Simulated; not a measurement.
Dielectric-response calculation, with input and output: Ta$_{2}$O$_{5}$

Ta$_{2}$O$_{5}$ (Pmmn, 14 atoms in the cell), computed with DFT, r2SCAN, plane waves, PAW, no spin polarisation.

The structure derives from a Materials Project entry. The geometry comes from this level: r2SCAN.

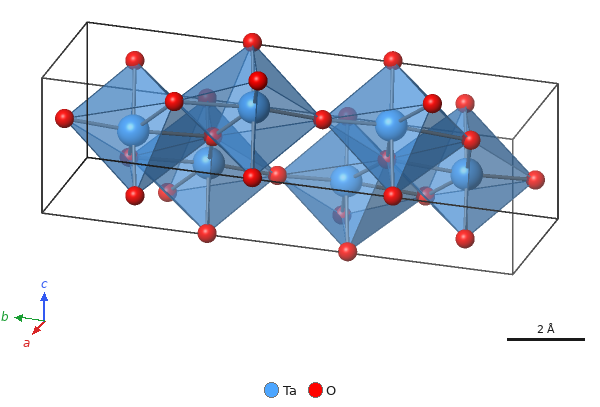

*The structure as given in the input (polyhedral view of the cell of the calculation, seen at an oblique angle; polyhedra are completed across the faces of the cell). An atom can appear more than once, as a periodic image.*

Input file
```yaml
crystal:
  lattice:
    - [3.8360994106, 0.0, 0.0]
    - [0.0, 13.0032711685, 0.0]
    - [0.0, 0.0, 3.876349148]
  atoms:
    - { symbol: Ta, position: [0.0, 0.6459152364, 0.5300794286] }
    - { symbol: Ta, position: [0.5, 0.8540847636, 0.4699205714] }
    - { symbol: Ta, position: [0.5, 0.1459152364, 0.4699205714] }
    - { symbol: Ta, position: [0.0, 0.3540847636, 0.5300794286] }
    - { symbol: O, position: [0.5, 0.6851248085, 0.5027824413] }
    - { symbol: O, position: [0.0, 0.8148751915, 0.4972175587] }
    - { symbol: O, position: [0.0, 0.1851248085, 0.4972175587] }
    - { symbol: O, position: [0.5, 0.3148751915, 0.5027824413] }
    - { symbol: O, position: [0.0, 0.3507350697, 0.0095718953] }
    - { symbol: O, position: [0.5, 0.1492649303, 0.9904281047] }
    - { symbol: O, position: [0.5, 0.8507350697, 0.9904281047] }
    - { symbol: O, position: [0.5, 0.0, 0.4937102829] }
    - { symbol: O, position: [0.0, 0.5, 0.5062897171] }
    - { symbol: O, position: [0.0, 0.6492649303, 0.0095718953] }
kpoints:
  mp_grid: { grid: [6, 2, 6] }
hamiltonian:
  xc: r2scan
scf:
  occupations: { method: fixed }
dielectric: {}
```

The program's output
```
Engine: dft, x86_64-unknown-linux-gnu
Pseudopotentials: kind: paw
Pseudopotential: Ta, paw, valence charge 13, recommended cutoff 500 eV (meta_gga), Ta.paw
Pseudopotential: O, paw, valence charge 6, recommended cutoff 500 eV (meta_gga), O.paw
Functional definition: r2SCAN
  parameter k0 = 0.174
  parameter k1 = 0.065
  parameter a1 = 4.9479
  exchange = r2scan_x(k0 = k0, k1 = k1, a1 = a1)
  correlation = r2scan_c
Crystal: 14 atoms, lattice volume = 193.359 Å³
Basis set: ecut = 500 eV, 4869 PW (Γ), exchange–correlation on 120×384×120 points (64 copies of the dense FFT grid, shifted against one another)
Bands: 70, of which v1, the nominal top of the filled ones, is band 56 counted from 1 (55 counted from 0)
Symmetry: 8 space group operations
k-points: 40 of 72 (irreducible under 1 space group operation, time reversal used)
Non-local potential: Ta, projectors of the file, l = 0: 3, l = 1: 2, l = 2: 2, l = 3: 1
Non-local potential: O, projectors of the file, l = 0: 2, l = 1: 2, l = 2: 1
PAW form: soft (Blöchl's): semilocal exchange-correlation on the pseudo side does not see the compensation charge
PAW frozen core: Ta, regenerated for the run's functional (the file was generated under x = pbe(κ = 0.804, μ = 0.2195149727645171), c = pbe(β = 0.06672455060314922))
PAW frozen core: O, regenerated for the run's functional (the file was generated under x = pbe(κ = 0.804, μ = 0.2195149727645171), c = pbe(β = 0.06672455060314922))
PAW one-centre angular grid: Ta, 590 points (default); XC on 160 Gauss nodes
PAW one-centre angular grid: O, 302 points (default); XC on 160 Gauss nodes
Initial density: superposition of atomic densities (neutral atoms: chi_scale 0, normalization atom), corrected by the library's trained network
Initial wavefunctions: pseudopotential atomic-orbital guess
Functional: x = r2scan, c = r2scan; τ floored in thin density (d = 2e-4 eV/Å³)
SCF iter   1: F=—  HF=-45480.022396 eV  |F-HF|=—  |Δ(HF+E_count)|=         —  Δρ=1.04e-2  dr2=2.36e-1  dr2_τ=9.40e-1  ethr=1.77e-3  ⟨swp⟩=4.8  Hψ=9974  notcnv=0  defer=458
preconditioner: auto → Resta (q_TF=auto, 2.491 Å⁻¹)  ε∞=4.7  [insulator: Δε(μ)=3.069 eV  Ē_g=12.419 eV  n_scr=50 (ndim 8)  ℏωp=23.9 eV  f_vac=0.156  ε∞_Penn≈4.7]
SCF iter   2: F=—  HF=-45480.175380 eV  |F-HF|=—  |Δ(HF+E_count)|=   1.53e-1  Δρ=5.35e-3  dr2=2.28e-2  dr2_τ=1.26e-2  ethr=2.11e-4  ⟨swp⟩=2.2  Hψ=4930  notcnv=0  defer=478
SCF iter   3: F=—  HF=-45480.177346 eV  |F-HF|=—  |Δ(HF+E_count)|=   1.97e-3  Δρ=2.28e-3  dr2=6.53e-3  dr2_τ=7.54e-4  ethr=2.03e-5  ⟨swp⟩=2.8  Hψ=4025  notcnv=0  defer=480
SCF iter   4: F=—  HF=-45480.177776 eV  |F-HF|=—  |Δ(HF+E_count)|=   4.30e-4  Δρ=4.26e-4  dr2=2.68e-4  dr2_τ=5.30e-5  ethr=5.83e-6  ⟨swp⟩=2.0  Hψ=3736  notcnv=0  defer=480
SCF iter   5: F=—  HF=-45480.177426 eV  |F-HF|=—  |Δ(HF+E_count)|=   3.50e-4  Δρ=1.54e-4  dr2=4.79e-5  dr2_τ=5.56e-6  ethr=2.40e-7  ⟨swp⟩=2.0  Hψ=4084  notcnv=0  defer=443
SCF iter   6: F=—  HF=-45480.177443 eV  |F-HF|=—  |Δ(HF+E_count)|=   1.65e-5  Δρ=5.14e-5  dr2=6.84e-6  dr2_τ=3.98e-7  ethr=4.27e-8  ⟨swp⟩=2.1  Hψ=3796  notcnv=0  defer=316
SCF iter   7: F=—  HF=-45480.178117 eV  |F-HF|=—  |Δ(HF+E_count)|=   6.74e-4  Δρ=2.18e-5  dr2=8.81e-7  dr2_τ=9.24e-8  ethr=6.10e-9  ⟨swp⟩=2.0  Hψ=4053  notcnv=0  defer=316
SCF iter   8: F=—  HF=-45480.178117 eV  |F-HF|=—  |Δ(HF+E_count)|=   2.81e-7  Δρ=1.21e-5  dr2=2.93e-7  dr2_τ=2.83e-8  ethr=7.86e-10  ⟨swp⟩=2.0  Hψ=4004  notcnv=0  defer=316
SCF iter   9: F=—  HF=-45480.178117 eV  |F-HF|=—  |Δ(HF+E_count)|=   7.46e-8  Δρ=2.44e-6  dr2=1.62e-8  dr2_τ=1.16e-9  ethr=2.61e-10  ⟨swp⟩=2.0  Hψ=3858  notcnv=0  defer=316
SCF iter  10: F=—  HF=-45480.178117 eV  |F-HF|=—  |Δ(HF+E_count)|=   3.20e-8  Δρ=6.70e-7  dr2=1.63e-9  dr2_τ=4.33e-11  ethr=1.45e-11  ⟨swp⟩=2.0  Hψ=3604  notcnv=0  defer=316
SCF iter  11: F=-45480.178117 eV  HF=-45480.178117 eV  |F-HF|=2.18e-11  |Δ(HF+E_count)|=   3.63e-9  Δρ=1.17e-7  dr2=4.06e-11  dr2_τ=3.89e-12  ethr=1.00e-12  ⟨swp⟩=9.7  Hψ=11861  notcnv=0
SCF 1 converged in 11 iterations: F = -45480.178117 eV  dr2 = 4.06e-11
  greatest PAW one-centre occupation: 0.998 electrons in one spin orbital (limit 2), on the Ta atom at site 3 (counted from 0), in its partial waves of l = 0
the response reads at least the filled bands of the reference SCF and the lowest empty band at each k-point, and that SCF's band table does not vouch for those bands. The notice of the band table in this run's record says why
DFPT response loops at Γ: preconditioner auto → none (the input reference at scf.mixing.eps_inf says where Resta's filter doesn't serve); β = 0.50; Broyden in place of MSR1
── the response to a field inside a basis, on 8×2×8 k-points: an SCF that follows is theirs, and a resumed run solves both again ──
Bands: 57, of which v1, the nominal top of the filled ones, is band 56 counted from 1 (55 counted from 0)
k-points: 16 of 128
Initial density: handed on by an earlier stage of this run
Initial wavefunctions: pseudopotential atomic-orbital guess (no wavefunctions were taken with the density)
Eigensolver: Dense (16 Hₖ)
SCF iter   1: F=—  HF=-45479.864611 eV  |F-HF|=—  |Δ(HF+E_count)|=         —  Δρ=5.30e-4  dr2=1.15e-4  dr2_τ=2.29e-4  ethr=1.00e-1
preconditioner: auto → Resta (q_TF=auto, 2.491 Å⁻¹)  ε∞=6.2  [insulator: Δε(μ)=3.135 eV  Ē_g=10.503 eV  n_scr=50 (ndim 8)  ℏωp=23.9 eV  f_vac=0.156  ε∞_Penn≈6.2]
SCF iter   2: F=—  HF=-45479.864803 eV  |F-HF|=—  |Δ(HF+E_count)|=   1.92e-4  Δρ=2.83e-4  dr2=3.48e-5  dr2_τ=2.17e-5  ethr=1.03e-7
SCF iter   3: F=—  HF=-45479.864876 eV  |F-HF|=—  |Δ(HF+E_count)|=   7.26e-5  Δρ=7.90e-5  dr2=8.05e-6  dr2_τ=1.97e-6  ethr=3.11e-8
SCF iter   4: F=—  HF=-45479.864875 eV  |F-HF|=—  |Δ(HF+E_count)|=   3.03e-7  Δρ=1.70e-5  dr2=4.89e-7  dr2_τ=4.76e-8  ethr=7.19e-9
SCF iter   5: F=—  HF=-45479.864875 eV  |F-HF|=—  |Δ(HF+E_count)|=   1.72e-7  Δρ=6.38e-6  dr2=1.15e-7  dr2_τ=1.47e-8  ethr=4.37e-10
SCF iter   6: F=-45479.864875 eV  HF=-45479.864875 eV  |F-HF|=2.44e-9  |Δ(HF+E_count)|=   1.99e-8  Δρ=3.51e-6  dr2=2.51e-8  dr2_τ=1.90e-9  ethr=1.02e-10
SCF 1 converged in 6 iterations: F = -45479.864875 eV  dr2 = 2.51e-8
DFPT response loops at Γ: mixed as the last ones told, above
SCF converged after 11 iterations
Free energy (F): -45480.178117 eV
Harris-Foulkes:  -45480.178117 eV  (|F-HF|=2.18e-11)
Internal energy: -45480.178117 eV  (E = F + TS)
E sigma→0 (E₀):  -45480.178117 eV
Fermi energy:    6.663766 eV
--- Per-component energies (eV) ---
  E_band       = -1200.432736
  E_kinetic    = 3216.170673
  E_local      = -8844.786330  (includes V_loc(G=0)·N_el)
  E_nonlocal   = 532.096726
  E_hartree    = 3287.117783
  E_xc         = -1546.476131
  E_vxc        = -1936.926599  (∫ρ·V_xc dr)
  E_paw        = -35293.885944  (= ΣΔE_a)
  E_vpaw       = -853.754996  (= ΣTr[D̂ρ^β])
  E_aug_tail   = 0.010723  (compensation charges beyond the density's cutoff)
  E_vtau       = 112.521294  (kinetic-family band-sum trace: ∫τ·v_τ [+ j·A + Jᵃ·Aᵃ] dr)
  E_ewald      = -6827.081088
  E_core_change = -3.344530  (= ΣΔE_core)
  E_smearing   = -0.000000  (= −TS)
  E_closure    = 0.000000  (closes the sum)
  Σ components = -45480.178117   (vs F -45480.178117, Δ=0.00e0)
--- Band table (eV; the first three rows and the last of 40) ---
  k-point 0: bands = ["-62.8070", "-62.8065", "-62.7986", "-62.7981", "-28.9118", "-28.8209", "-28.7447", "-28.7123", "-28.7088", "-28.6498", "-28.6492", "-28.6457", "-28.5559", "-28.5522", "-28.5414", "-28.5376", "-12.7900", "-12.6161", "-12.0361", "-12.0207", "-11.5667", "-11.3341", "-11.2960", "-11.2692", "-11.2416", "-11.1466", "0.6101", "1.5127", "1.5603", "1.5788", "1.6909", "3.0659", "3.4254", "3.5097", "3.5439", "3.7466", "3.9474", "4.0886", "4.1315", "4.1849", "4.2231", "4.5495", "4.8803", "4.9019", "5.2193", "5.3542", "5.5486", "5.5816", "5.6952", "5.6997", "5.7051", "5.7875", "5.8213", "5.9081", "5.9534", "6.0189", "9.5292", "9.5962", "9.9265", "10.0080", "10.0396", "10.1871", "11.4711", "11.5906", "11.6630", "11.8303", "12.5234", "12.9645", "13.0329", "13.1105"]
  k-point 1: bands = ["-62.8068", "-62.8063", "-62.7985", "-62.7979", "-28.9104", "-28.8196", "-28.7435", "-28.7110", "-28.7075", "-28.6491", "-28.6480", "-28.6445", "-28.5893", "-28.5852", "-28.5741", "-28.5702", "-12.7518", "-12.5787", "-12.0245", "-12.0049", "-11.4957", "-11.2997", "-11.0086", "-11.0055", "-10.9261", "-10.8932", "0.6185", "1.5270", "1.5578", "1.5899", "1.7076", "2.8234", "2.9536", "3.1336", "3.4225", "3.5151", "3.5401", "3.7707", "4.0611", "4.1108", "4.1385", "4.1710", "4.2287", "4.4967", "4.5763", "5.0366", "5.0675", "5.0937", "5.1414", "5.2337", "5.3763", "5.4505", "5.5305", "5.6051", "5.7033", "6.0108", "10.3044", "10.4347", "10.6097", "10.6570", "10.7837", "10.9162", "11.5445", "11.7605", "11.9557", "12.1418", "12.8400", "13.0536", "13.1215", "13.1726"]
  k-point 2: bands = ["-62.8065", "-62.8060", "-62.7981", "-62.7976", "-28.9075", "-28.8169", "-28.7417", "-28.7084", "-28.7049", "-28.6584", "-28.6546", "-28.6456", "-28.6420", "-28.6392", "-28.6386", "-28.6344", "-12.6965", "-12.5267", "-12.0088", "-11.9847", "-11.4424", "-11.2861", "-10.3307", "-10.3204", "-10.2067", "-10.2005", "0.6372", "1.4908", "1.5587", "1.6186", "1.7259", "1.7463", "1.7589", "1.9400", "2.0640", "2.2520", "2.8481", "2.9175", "3.3644", "3.5201", "3.7728", "3.9742", "4.0522", "4.2333", "4.2869", "4.3728", "4.4859", "4.5608", "4.7197", "4.7206", "4.9429", "5.0218", "5.1526", "5.4470", "6.2212", "6.3082", "11.2051", "11.3557", "11.9061", "11.9646", "12.1378", "12.1443", "12.2684", "12.4243", "12.9248", "12.9888", "13.1161", "13.1542", "13.5177", "13.6491"]
  k-point 39: bands = ["-62.8010", "-62.8010", "-62.8005", "-62.8005", "-28.8946", "-28.8946", "-28.8615", "-28.8615", "-28.7249", "-28.7249", "-28.6732", "-28.6732", "-28.6731", "-28.6731", "-28.6650", "-28.6650", "-11.7123", "-11.7123", "-11.3432", "-11.3432", "-11.0523", "-11.0523", "-9.8278", "-9.8278", "-9.8149", "-9.8149", "0.7382", "0.7382", "0.8817", "0.8817", "1.0181", "1.0181", "1.0188", "1.0188", "1.4965", "1.4965", "1.6935", "1.6935", "1.8074", "1.8074", "2.8267", "2.8267", "2.9979", "2.9979", "3.2370", "3.2370", "4.2128", "4.2128", "4.7540", "4.7540", "6.0451", "6.0451", "6.5563", "6.5563", "6.6638", "6.6638", "10.4366", "10.4366", "12.1862", "12.1862", "12.7761", "12.7761", "13.3721", "13.3721", "13.6653", "13.6653", "13.9241", "13.9241", "14.2989", "14.2989"]
--- Dielectric response (ions clamped): 3 representative field directions + reference, inside a basis on a mesh of 128 k-points (Σ response iterations 21) ---
  ε∞ (high-frequency dielectric tensor):
        4.278677     0.000000     0.000000
        0.000000     4.338127     0.000000
        0.000000     0.000000     5.515294
  Born effective charges Z* (e; rows j = field, columns β = displacement):
    site 0:
         6.68247   -0.00000    0.00000
         0.00000    6.90157    0.16150
         0.00000    0.03410    9.00372
    site 1:
         6.68247   -0.00000    0.00000
         0.00000    6.90157    0.16150
         0.00000    0.03410    9.00372
    site 2:
         6.68247    0.00000    0.00000
         0.00000    6.90157   -0.16150
         0.00000   -0.03410    9.00372
    site 3:
         6.68247    0.00000    0.00000
         0.00000    6.90157   -0.16150
         0.00000   -0.03410    9.00372
    site 4:
        -5.03977   -0.00000   -0.00000
         0.00000   -2.47275    0.12379
        -0.00000    0.08615   -1.37620
    site 5:
        -5.03977   -0.00000   -0.00000
        -0.00000   -2.47275    0.12379
        -0.00000    0.08615   -1.37620
    site 6:
        -5.03977    0.00000   -0.00000
        -0.00000   -2.47275   -0.12379
        -0.00000   -0.08615   -1.37620
    site 7:
        -5.03977    0.00000   -0.00000
        -0.00000   -2.47275   -0.12379
        -0.00000   -0.08615   -1.37620
    site 8:
        -1.24789   -0.00000   -0.00000
         0.00000   -1.23058    0.11884
        -0.00000    0.04300   -6.97866
    site 9:
        -1.24789   -0.00000   -0.00000
         0.00000   -1.23058    0.11884
        -0.00000    0.04300   -6.97866
    site 10:
        -1.24789    0.00000   -0.00000
         0.00000   -1.23058   -0.11884
        -0.00000   -0.04300   -6.97866
    site 11:
        -0.78965   -0.00000    0.00000
         0.00000   -6.39648    0.00000
         0.00000   -0.00000   -1.29773
    site 12:
        -0.78965   -0.00000    0.00000
         0.00000   -6.39648    0.00000
         0.00000   -0.00000   -1.29773
    site 13:
        -1.24789    0.00000   -0.00000
         0.00000   -1.23058   -0.11884
        -0.00000   -0.04300   -6.97866
  Z* charge neutrality: 2.841e-2 e pre-enforcement
  solved inside a basis spanned on kpoints, on 8×2×8 k-points, its susceptibility summed on 10×4×10: ε∞ is read to err by 3.9e-2, Z* by 4.2e-2 e (field_mesh: kpoints solves on kpoints); Z* is corrected for what the basis lacks
```

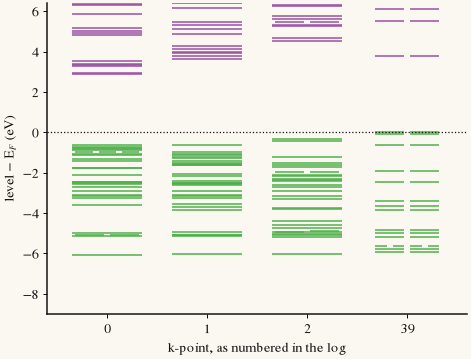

*Kohn–Sham levels near the Fermi level (dotted) at the few k-points that the log prints; levels within 0.02 eV of each other stand side by side.*

Among these points the highest filled and lowest empty levels are 2.87 eV apart, which is the gap on the mesh.

Key numbers

```csv
quantity,value
outcome,converged
space group (tolerance 0.01 Å),Pmmn (59)
electrons treated,112
free energy,−45480.1781 eV
Fermi energy,6.664 eV
gap on the k-point mesh,2.87 eV
"ε∞ (xx, yy, zz)","4.28, 4.34, 5.52"
Born charges (mean of the diagonal),"all 4 Ta atoms (7.53 e); O9, O10, O11, O14 (−3.15 e); O5, O6, O7, O8 (−2.96 e); O12, O13 (−2.83 e)"
hardware,"1 × NVIDIA H100 80GB HBM3, 2 threads of AMD EPYC (Zen 3), 288 GiB of memory available, shared host"
wall time,58 s (CPU time 1.7 min)
peak memory,4.7 GiB
```

Remarks

Spin–orbit coupling is left out, which matters for Ta.
